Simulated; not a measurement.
# From density of states to photoemission: YbAl₃

YbAl₃, cubic, space group Pm3̄m (No. 221); a = 4.292 Å. An LDA+U calculation by the program (a plane-wave cutoff of 420 eV and 8 × 8 × 8 k-points); the density of states was taken on 12 × 12 × 12 k-points. An effective U acts on Yb f (6 eV). Each shell's density of states is weighted with its atomic cross section and its angular factor (linearly polarised light, analyser at 0°) and broadened (Gaussian of 0.6 eV, Lorentzian of 0.05 eV).

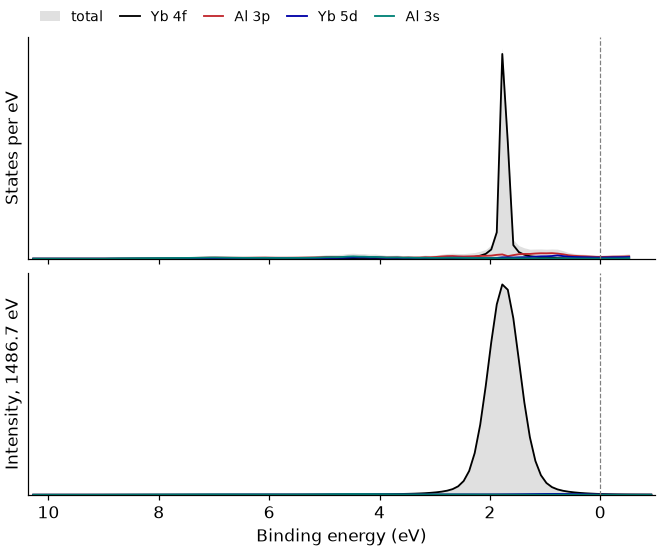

Of the filled states in the plot 55 % are Yb 4f, but they give 96 % of the intensity that these states yield at 1486.7 eV, since their cross section per electron is the larger one. In the plot the spectrum has its maximum at 1.8 eV (Yb 4f, 100 %).

The levels are Kohn–Sham ones, so measured peaks can lie elsewhere, and satellites and background are missing. Spin–orbit coupling is left out; it splits the Yb 4f level in two, over 1 eV apart.

Run time: 32 s on 4 threads of Arm Neoverse V2, shared host (SCF, states at listed k-points, bands and DOS, LDA+U, spin-polarised, YbAl3, 4 atoms, k-mesh 8×8×8, cutoff 420 eV, dense mesh 12×12×12).
